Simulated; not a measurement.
Geometry relaxation, with input and output: LiNbO3 (part 1 of 2)

System: LiNbO3 (10 atoms in the cell).
Method: DFT, PBE, plane waves, PAW, Ueff = 2 eV on Nb d, no spin polarisation.

The structure derives from an entry of the Crystallography Open Database.

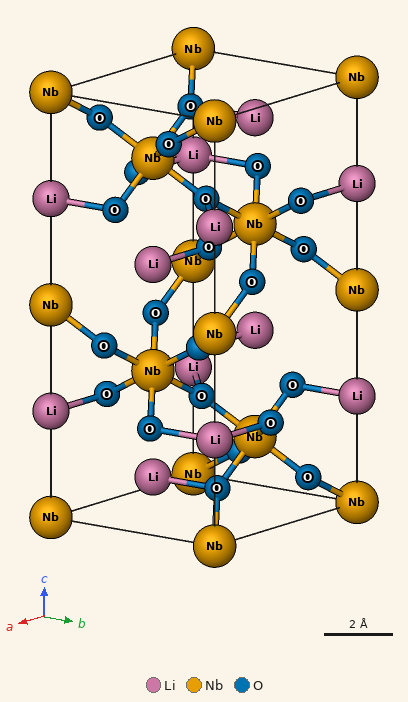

*The starting structure (ball-and-stick view of the cell 3 times as large as that of the calculation, set on its symmetry axes, seen at an oblique angle).*

Near neighbours in the crystal (not all of them lie inside the picture): Li has 3 O at 2.08 Å; Nb has 6 O at 2.00 Å; O has 1 Li at 2.08 Å and 2 Nb at 2.00 Å.

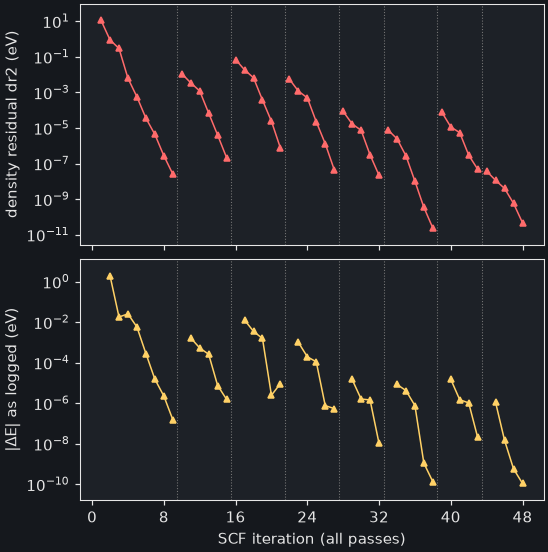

*Convergence of the self-consistent field: density residual dr2 and size of the energy change against the SCF iteration. The dotted lines part the SCF passes of the relaxation: geometry steps, rejected trials and re-solves on a re-selected basis.*

The 8 passes take 5 to 9 iterations each, 48 in all.

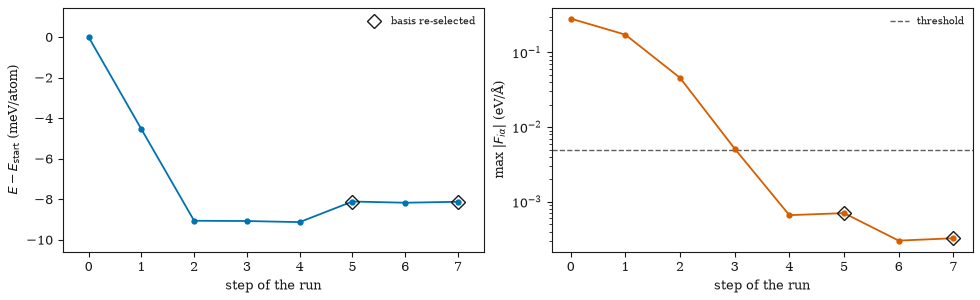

*Progress of the relaxation, step by step (the first geometry is step 0 here and step 1 in the log).*

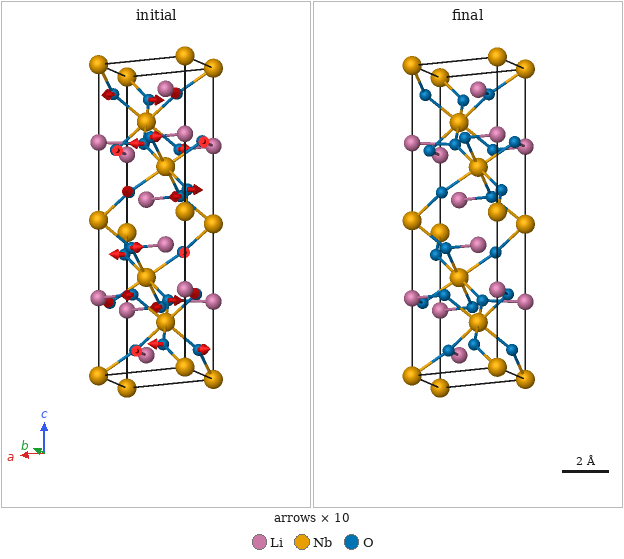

*Before (left) and after (right) the relaxation, at one scale (ball-and-stick view of the cell 3 times as large as that of the calculation, set on its symmetry axes, seen at an oblique angle). The red arrows give the displacements (without the part carried along by the change of the cell), magnified 10 times.*

The energy falls by 8.2 meV per atom in 5 geometry steps. Largest force component: 0.28 eV/Å at the start, 0.00032 eV/Å at the end. The pressure goes from −1.10 to −0.01 GPa. The basis was re-selected once at an unchanged geometry, which shifts the energy a little without any move. The largest moves relative to the cell, 0.074 Å, are those of O5, O6, O7, O8, O9 and O10. Nb and Li stay in place. The drawn cell changes as follows: a = b 5.290 → 5.222 Å (−1.3 %), c 13.849 → 13.811 Å (−0.3 %); the volume changes by −2.8 %. Distances before and after: Li1–O10 2.082 → 1.981 Å. Among the angles that change: Nb3–O5–Nb4 147.2° → 143.3°. The space group stays R-3c (No. 167). The energy change given includes the shifts at the re-selections in mid-walk, which come without any move. A last SCF at the same geometry on a re-selected plane-wave basis shifts the energy by +0.0 meV per atom. (Atoms are counted from 1 in the order of the input.)

The input and output of the run follow.

### The input
```yaml
crystal:
  lattice:
    - [2.6448997443, 1.5270335794, 4.61617]
    - [-2.6448997443, 1.5270335794, 4.61617]
    - [0.0, -3.0540671587, 4.61617]
  atoms:
    - { symbol: Li, position: [0.25, 0.25, 0.25] }
    - { symbol: Li, position: [0.75, 0.75, 0.75] }
    - { symbol: Nb, position: [0.0, 0.0, 0.0] }
    - { symbol: Nb, position: [0.5, 0.5, 0.5] }
    - { symbol: O, position: [0.14355, 0.35645, 0.75] }
    - { symbol: O, position: [0.75, 0.14355, 0.35645] }
    - { symbol: O, position: [0.35645, 0.75, 0.14355] }
    - { symbol: O, position: [0.85645, 0.64355, 0.25] }
    - { symbol: O, position: [0.25, 0.85645, 0.64355] }
    - { symbol: O, position: [0.64355, 0.25, 0.85645] }
basis:
  ecutwfc: 420
kpoints:
  mp_grid: { grid: [6, 6, 6] }
hamiltonian:
  xc: pbe
  hubbard: { sites: [{ species: Nb, l: d, u_eff: 2.0 }], double_counting: fll }
scf:
  occupations: { method: gaussian, width: 0.02 }
  mixing: { preconditioner: kerker }
output:
  forces: true
  eigenvalues: true
  stress: true
relax:
  adjacent_minimum: "off"
  f_tol: 0.005
  max_steps: 80
  cell: { stress_tol: 0.05 }
```

Launched with:
```bash
dft run input.yaml --threads 2 --pin off --max-ram 5120MiB --backend cpu --events-out ev --progress --plain --runs-dir out
```

### Log
```
Li: projections on atomic orbitals take those of the free atom 1s2 2s1, of charge +0.00 (hamiltonian.pseudopotentials.projection_atoms); the dataset's partial waves leave at most 8.9e-11 of an orbital's norm unspanned inside its sphere
Nb: projections on atomic orbitals take those of the free atom [Ar 3d10] 4s2 4p6 4d4 5s1, of charge +0.00 (hamiltonian.pseudopotentials.projection_atoms); the dataset's partial waves leave at most 4.9e-6 of an orbital's norm unspanned inside its sphere
O: projections on atomic orbitals take those of the free atom [He] 2s2 2p4, of charge +0.00 (hamiltonian.pseudopotentials.projection_atoms); the dataset's partial waves leave at most 1.9e-8 of an orbital's norm unspanned inside its sphere
Engine: dft, x86_64-unknown-linux-gnu
Pseudopotentials: kind: paw
Pseudopotential: Li, paw, valence charge 3, recommended cutoff 420 eV (normal), Li.paw
Pseudopotential: Nb, paw, valence charge 13, recommended cutoff 420 eV (normal), Nb.paw
Pseudopotential: O, paw, valence charge 6, recommended cutoff 420 eV (normal), O.paw
Functional definition: PBE
  parameter kappa = 0.804
  parameter beta = 0.06672455060314922
  exchange = pbe_x(kappa = kappa, mu = beta*pi^2/3)
  correlation = pbe_c(beta = beta)
Crystal: 10 atoms, lattice volume = 111.864 Å³
Basis set: ecut = 420 eV, 2193 PW (Γ), exchange–correlation on 80×80×80 points (8 copies of the dense FFT grid, shifted against one another)
Bands: 44, of which v1, the nominal top of the filled ones, is band 34 counted from 1 (33 counted from 0)
Symmetry: 12 space group operations
Space group: R-3c (ITA 167), of the structure as read, at distance tolerance 4.8e-5 Å
k-points: 32 of 216
Non-local potential: Li, projectors of the file, l = 0: 3, l = 1: 2, l = 2: 1
Non-local potential: Nb, projectors of the file, l = 0: 3, l = 1: 2, l = 2: 2, l = 3: 1
Non-local potential: O, projectors of the file, l = 0: 2, l = 1: 2, l = 2: 1
PAW form: soft (Blöchl's): semilocal exchange-correlation on the pseudo side does not see the compensation charge
PAW one-centre angular grid: Li, 110 points (default); XC on 64 Gauss nodes
PAW one-centre angular grid: Nb, 590 points (default); XC on 64 Gauss nodes
PAW one-centre angular grid: O, 110 points (default); XC on 64 Gauss nodes
Initial density: superposition of atomic densities (chi_scale 0.1, normalization cell, long waves of neutral atoms under a Hubbard term (reshape's long-wave potential 0.00 eV rms, cloud 2.30 Å wide))
Initial wavefunctions: pseudopotential atomic-orbital guess
Functional: x = pbe(κ = 0.804, μ = 0.2195149727645171), c = pbe(β = 0.06672455060314922)
SCF iter   1: F=—  HF=-12926.787443 eV  |F-HF|=—  |Δ(HF+E_count)|=         —  Δρ=9.56e-2  dr2=1.11e1  ethr=3.10e-3  ⟨swp⟩=6.2  Hψ=5480  notcnv=0
SCF iter   2: F=—  HF=-12924.870757 eV  |F-HF|=—  |Δ(HF+E_count)|=    1.92e0  Δρ=4.18e-2  dr2=8.84e-1  ethr=3.10e-3  ⟨swp⟩=2.2  Hψ=2648  notcnv=0  defer=110
SCF iter   3: F=—  HF=-12924.852878 eV  |F-HF|=—  |Δ(HF+E_count)|=   1.79e-2  Δρ=2.10e-2  dr2=2.95e-1  ethr=1.30e-3  ⟨swp⟩=2.0  Hψ=1501  notcnv=0  defer=110
SCF iter   4: F=—  HF=-12924.878144 eV  |F-HF|=—  |Δ(HF+E_count)|=   2.53e-2  Δρ=2.46e-3  dr2=6.18e-3  ethr=4.33e-4  ⟨swp⟩=2.0  Hψ=2084  notcnv=0  defer=110
SCF iter   5: F=—  HF=-12924.883835 eV  |F-HF|=—  |Δ(HF+E_count)|=   5.69e-3  Δρ=6.48e-4  dr2=5.59e-4  ethr=9.09e-6  ⟨swp⟩=2.0  Hψ=2532  notcnv=0  defer=110
SCF iter   6: F=—  HF=-12924.884116 eV  |F-HF|=—  |Δ(HF+E_count)|=   2.81e-4  Δρ=1.80e-4  dr2=3.55e-5  ethr=8.22e-7  ⟨swp⟩=2.0  Hψ=2250  notcnv=0  defer=110
SCF iter   7: F=—  HF=-12924.884131 eV  |F-HF|=—  |Δ(HF+E_count)|=   1.52e-5  Δρ=5.85e-5  dr2=4.34e-6  ethr=5.22e-8  ⟨swp⟩=2.0  Hψ=2432  notcnv=0  defer=110
SCF iter   8: F=—  HF=-12924.884134 eV  |F-HF|=—  |Δ(HF+E_count)|=   2.25e-6  Δρ=1.28e-5  dr2=2.76e-7  ethr=6.39e-9  ⟨swp⟩=2.8  Hψ=2668  notcnv=0  defer=110
SCF iter   9: F=-12924.884134 eV  HF=-12924.884134 eV  |F-HF|=1.06e-9  |Δ(HF+E_count)|=   1.53e-7  Δρ=4.07e-6  dr2=2.57e-8  ethr=1.47e-10  ⟨swp⟩=10.6  Hψ=5480  notcnv=0
SCF 1 converged in 9 iterations: F = -12924.884134 eV  dr2 = 2.57e-8
  greatest PAW one-centre occupation: 1.000 electrons in one spin orbital (limit 2), on the Li atom at site 1 (counted from 0), in its partial waves of l = 0
relax step   1: F+E_penalty+E_count = -12924.88413390 eV  Δ(F+E_penalty+E_count) = +0.000e0 eV  max|allowed force component| = 2.836e-1 eV/Å  Δτ_max = 0.0000 Å  P = -1.099 GPa  Ω = 111.864 Å³  (9 SCF iters, dr2 threshold 1.00e-7 eV, accepted)
Crystal: 10 atoms, lattice volume = 110.570 Å³
Basis set: ecut = 420 eV, 2169 PW (Γ), exchange–correlation on 80×80×80 points (8 copies of the dense FFT grid, shifted against one another)
Initial density: handed on by an earlier stage of this run
Initial wavefunctions: those handed on with the density
iter 1 solved again at ethr=1.64e-5 eV; its pass at ethr=3.10e-3 eV (dr2=1.11e-2 eV) is discarded
SCF iter   1: F=—  HF=-12924.931939 eV  |F-HF|=—  |Δ(HF+E_count)|=         —  Δρ=2.88e-3  dr2=1.13e-2  ethr=1.64e-5  ⟨swp⟩=3.3  Hψ=7049  notcnv=0
SCF iter   2: F=—  HF=-12924.930290 eV  |F-HF|=—  |Δ(HF+E_count)|=   1.65e-3  Δρ=1.63e-3  dr2=3.43e-3  ethr=1.64e-5  ⟨swp⟩=2.1  Hψ=2301  notcnv=0
SCF iter   3: F=—  HF=-12924.929764 eV  |F-HF|=—  |Δ(HF+E_count)|=   5.27e-4  Δρ=8.41e-4  dr2=1.20e-3  ethr=5.05e-6  ⟨swp⟩=2.2  Hψ=2003  notcnv=0
SCF iter   4: F=—  HF=-12924.929506 eV  |F-HF|=—  |Δ(HF+E_count)|=   2.58e-4  Δρ=2.23e-4  dr2=6.85e-5  ethr=1.77e-6  ⟨swp⟩=2.7  Hψ=2059  notcnv=0
SCF iter   5: F=—  HF=-12924.929513 eV  |F-HF|=—  |Δ(HF+E_count)|=   7.40e-6  Δρ=5.56e-5  dr2=3.97e-6  ethr=1.01e-7  ⟨swp⟩=2.0  Hψ=2283  notcnv=0
SCF iter   6: F=-12924.929515 eV  HF=-12924.929515 eV  |F-HF|=1.34e-7  |Δ(HF+E_count)|=   1.53e-6  Δρ=1.36e-5  dr2=2.14e-7  ethr=1.47e-9  ⟨swp⟩=7.3  Hψ=5534  notcnv=0
SCF 2 converged in 6 iterations: F = -12924.929515 eV  dr2 = 2.14e-7
relax step   2: F+E_penalty+E_count = -12924.92951506 eV  Δ(F+E_penalty+E_count) = -4.538e-2 eV  max|allowed force component| = 1.730e-1 eV/Å  Δτ_max = 0.0288 Å  P = -0.581 GPa  Ω = 110.570 Å³  energy of the carried Pulay correction = +5.000e-3 eV  (6 SCF iters, dr2 threshold 1.00e-6 eV, accepted)
Crystal: 10 atoms, lattice volume = 108.050 Å³
Basis set: ecut = 420 eV, 2121 PW (Γ), exchange–correlation on 80×80×80 points (8 copies of the dense FFT grid, shifted against one another)
iter 1 solved again at ethr=1.03e-4 eV; its pass at ethr=3.10e-3 eV (dr2=7.00e-2 eV) is discarded
SCF iter   1: F=—  HF=-12924.992267 eV  |F-HF|=—  |Δ(HF+E_count)|=         —  Δρ=6.89e-3  dr2=7.03e-2  ethr=1.03e-4  ⟨swp⟩=2.2  Hψ=6460  notcnv=0  defer=1
SCF iter   2: F=—  HF=-12924.979713 eV  |F-HF|=—  |Δ(HF+E_count)|=   1.26e-2  Δρ=3.71e-3  dr2=1.85e-2  ethr=1.03e-4  ⟨swp⟩=2.1  Hψ=2284  notcnv=0
SCF iter   3: F=—  HF=-12924.976232 eV  |F-HF|=—  |Δ(HF+E_count)|=   3.48e-3  Δρ=1.92e-3  dr2=6.64e-3  ethr=2.72e-5  ⟨swp⟩=2.9  Hψ=2267  notcnv=0
SCF iter   4: F=—  HF=-12924.974684 eV  |F-HF|=—  |Δ(HF+E_count)|=   1.55e-3  Δρ=5.13e-4  dr2=3.71e-4  ethr=9.76e-6  ⟨swp⟩=2.2  Hψ=2362  notcnv=0  defer=1
SCF iter   5: F=—  HF=-12924.974686 eV  |F-HF|=—  |Δ(HF+E_count)|=   2.44e-6  Δρ=1.43e-4  dr2=2.39e-5  ethr=5.45e-7  ⟨swp⟩=2.1  Hψ=2187  notcnv=0  defer=1
SCF iter   6: F=-12924.974696 eV  HF=-12924.974695 eV  |F-HF|=1.04e-6  |Δ(HF+E_count)|=   9.23e-6  Δρ=2.80e-5  dr2=7.53e-7  ethr=1.47e-9  ⟨swp⟩=5.2  Hψ=6630  notcnv=0
SCF 3 converged in 6 iterations: F = -12924.974696 eV  dr2 = 7.53e-7
relax step   3: F+E_penalty+E_count = -12924.97469646 eV  Δ(F+E_penalty+E_count) = -4.518e-2 eV  max|allowed force component| = 4.572e-2 eV/Å  Δτ_max = 0.0574 Å  P = +0.754 GPa  Ω = 108.050 Å³  energy of the carried Pulay correction = +1.491e-2 eV  (6 SCF iters, dr2 threshold 1.00e-6 eV, accepted)
Crystal: 10 atoms, lattice volume = 108.954 Å³
Basis set: ecut = 420 eV, 2133 PW (Γ), exchange–correlation on 80×80×80 points (8 copies of the dense FFT grid, shifted against one another)
iter 1 solved again at ethr=8.78e-6 eV; its pass at ethr=3.10e-3 eV (dr2=5.97e-3 eV) is discarded
SCF iter   1: F=—  HF=-12924.976131 eV  |F-HF|=—  |Δ(HF+E_count)|=         —  Δρ=2.01e-3  dr2=5.53e-3  ethr=8.78e-6  ⟨swp⟩=2.3  Hψ=6093  notcnv=0
SCF iter   2: F=—  HF=-12924.975132 eV  |F-HF|=—  |Δ(HF+E_count)|=   9.99e-4  Δρ=9.73e-4  dr2=1.19e-3  ethr=8.14e-6  ⟨swp⟩=2.0  Hψ=2189  notcnv=0
SCF iter   3: F=—  HF=-12924.974937 eV  |F-HF|=—  |Δ(HF+E_count)|=   1.95e-4  Δρ=5.36e-4  dr2=4.93e-4  ethr=1.76e-6  ⟨swp⟩=1.1  Hψ=1468  notcnv=0
SCF iter   4: F=—  HF=-12924.974829 eV  |F-HF|=—  |Δ(HF+E_count)|=   1.09e-4  Δρ=1.25e-4  dr2=2.23e-5  ethr=7.25e-7  ⟨swp⟩=2.0  Hψ=1925  notcnv=0
SCF iter   5: F=—  HF=-12924.974830 eV  |F-HF|=—  |Δ(HF+E_count)|=   7.53e-7  Δρ=3.20e-5  dr2=1.31e-6  ethr=3.28e-8  ⟨swp⟩=2.0  Hψ=2240  notcnv=0
SCF iter   6: F=-12924.974830 eV  HF=-12924.974830 eV  |F-HF|=7.24e-8  |Δ(HF+E_count)|=   5.40e-7  Δρ=7.07e-6  dr2=4.56e-8  ethr=1.47e-9  ⟨swp⟩=6.5  Hψ=5021  notcnv=0
SCF 4 converged in 6 iterations: F = -12924.974830 eV  dr2 = 4.56e-8
relax step   4: F+E_penalty+E_count = -12924.97483020 eV  Δ(F+E_penalty+E_count) = -1.337e-4 eV  max|allowed force component| = 5.143e-3 eV/Å  Δτ_max = 0.0145 Å  P = -0.119 GPa  Ω = 108.954 Å³  energy of the carried Pulay correction = +1.133e-2 eV  (6 SCF iters, dr2 threshold 1.00e-6 eV, accepted)
Crystal: 10 atoms, lattice volume = 108.839 Å³
iter 1 solved again at ethr=1.36e-7 eV; its pass at ethr=3.10e-3 eV (dr2=9.27e-5 eV) is discarded
SCF iter   1: F=—  HF=-12924.975383 eV  |F-HF|=—  |Δ(HF+E_count)|=         —  Δρ=2.53e-4  dr2=8.47e-5  ethr=1.36e-7  ⟨swp⟩=2.0  Hψ=5705  notcnv=0
SCF iter   2: F=—  HF=-12924.975369 eV  |F-HF|=—  |Δ(HF+E_count)|=   1.47e-5  Δρ=1.20e-4  dr2=1.70e-5  ethr=1.25e-7  ⟨swp⟩=2.4  Hψ=1966  notcnv=0
SCF iter   3: F=—  HF=-12924.975367 eV  |F-HF|=—  |Δ(HF+E_count)|=   1.60e-6  Δρ=6.77e-5  dr2=7.38e-6  ethr=2.50e-8  ⟨swp⟩=1.7  Hψ=1799  notcnv=0
SCF iter   4: F=—  HF=-12924.975365 eV  |F-HF|=—  |Δ(HF+E_count)|=   1.43e-6  Δρ=1.43e-5  dr2=3.07e-7  ethr=1.09e-8  ⟨swp⟩=2.0  Hψ=1917  notcnv=0
SCF iter   5: F=-12924.975366 eV  HF=-12924.975366 eV  |F-HF|=2.34e-9  |Δ(HF+E_count)|=   1.03e-8  Δρ=4.63e-6  dr2=2.17e-8  ethr=7.88e-11  ⟨swp⟩=5.2  Hψ=4733  notcnv=0
SCF 5 converged in 5 iterations: F = -12924.975366 eV  dr2 = 2.17e-8
relax step   5: F+E_penalty+E_count = -12924.97536551 eV  Δ(F+E_penalty+E_count) = -5.353e-4 eV  max|allowed force component| = 6.624e-4 eV/Å  Δτ_max = 0.0017 Å  P = +0.001 GPa  Ω = 108.839 Å³  energy of the carried Pulay correction = +1.178e-2 eV  (5 SCF iters, dr2 threshold 5.36e-8 eV, accepted)
Initial wavefunctions: pseudopotential atomic-orbital guess (no wavefunctions were taken with the density)
iter 1 solved again at ethr=1.95e-8 eV; its pass at ethr=3.10e-3 eV (dr2=1.33e-5 eV) is discarded
SCF iter   1: F=—  HF=-12924.965203 eV  |F-HF|=—  |Δ(HF+E_count)|=         —  Δρ=2.22e-4  dr2=7.73e-6  ethr=1.95e-8  ⟨swp⟩=3.4  Hψ=9531  notcnv=0
SCF iter   2: F=—  HF=-12924.965211 eV  |F-HF|=—  |Δ(HF+E_count)|=   8.37e-6  Δρ=1.10e-4  dr2=2.47e-6  ethr=1.14e-8  ⟨swp⟩=2.3  Hψ=2148  notcnv=0
SCF iter   3: F=—  HF=-12924.965215 eV  |F-HF|=—  |Δ(HF+E_count)|=   4.18e-6  Δρ=4.49e-5  dr2=2.73e-7  ethr=3.63e-9  ⟨swp⟩=2.9  Hψ=2192  notcnv=0
SCF iter   4: F=—  HF=-12924.965216 eV  |F-HF|=—  |Δ(HF+E_count)|=   7.62e-7  Δρ=3.08e-6  dr2=1.02e-8  ethr=4.02e-10  ⟨swp⟩=2.0  Hψ=2176  notcnv=0
SCF iter   5: F=—  HF=-12924.965216 eV  |F-HF|=—  |Δ(HF+E_count)|=   1.09e-9  Δρ=5.82e-7  dr2=3.45e-10  ethr=1.50e-11  ⟨swp⟩=3.0  Hψ=2684  notcnv=0
SCF iter   6: F=-12924.965216 eV  HF=-12924.965216 eV  |F-HF|=1.27e-11  |Δ(HF+E_count)|=  1.33e-10  Δρ=1.35e-7  dr2=2.36e-11  ethr=1.00e-12  ⟨swp⟩=4.2  Hψ=4360  notcnv=0
SCF 6 converged in 6 iterations: F = -12924.965216 eV  dr2 = 2.36e-11
```

Timing: the run behind this (10 atoms in its input) needed 55 s of wall time on 2 threads of AMD EPYC 7R43 (Zen 3), with a peak memory of 0.61 GiB. The host was shared, so the time is rough. The program was a development build.
